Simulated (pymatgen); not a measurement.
# Two forms of Na₂Ge₂Se₅ told apart by their powder lines

Na₂Ge₂Se₅ is shown here in two structures: orthorhombic Cmcm with a = 13.507 Å, b = 13.363 Å and c = 11.034 Å, and orthorhombic Pna2₁ with a = 14.095 Å, b = 6.167 Å and c = 10.991 Å. Both X-ray powder patterns were calculated from the crystal structure from 1° to 30° for Co Kα radiation (1.7903 Å) (kinematic theory, neutral, spherical atoms, the atoms at rest). Lines under 0.5 % of the strongest are left out.

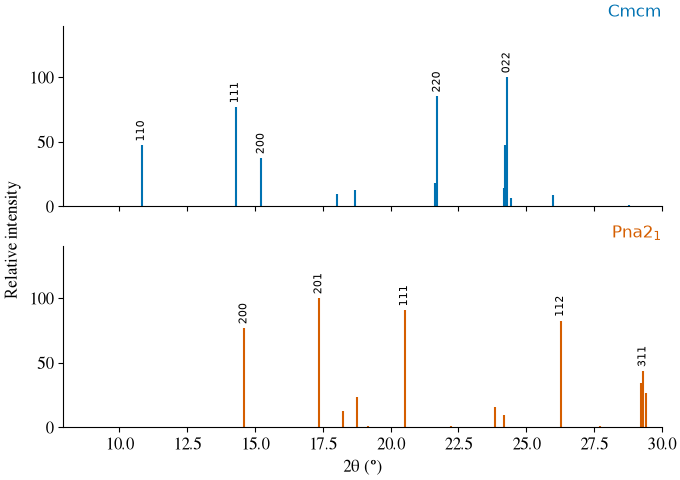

A line at 10.81° (47 %) points to Cmcm: Pna2₁ has none within 0.6° of it. A line at 17.36° (100 %) points to Pna2₁: Cmcm has none within 0.6° of it. The Cmcm form takes 27.7 Å³ an atom, the Pna2₁ form 26.5 Å³. The simulation doesn't tell which of the two is stable.

What the underlying runs cost (pymatgen, X-ray powder pattern, Na2Ge2Se5): 2 runs, 1.1 to 1.2 s each, on 1 thread of Arm Neoverse V2, shared host.
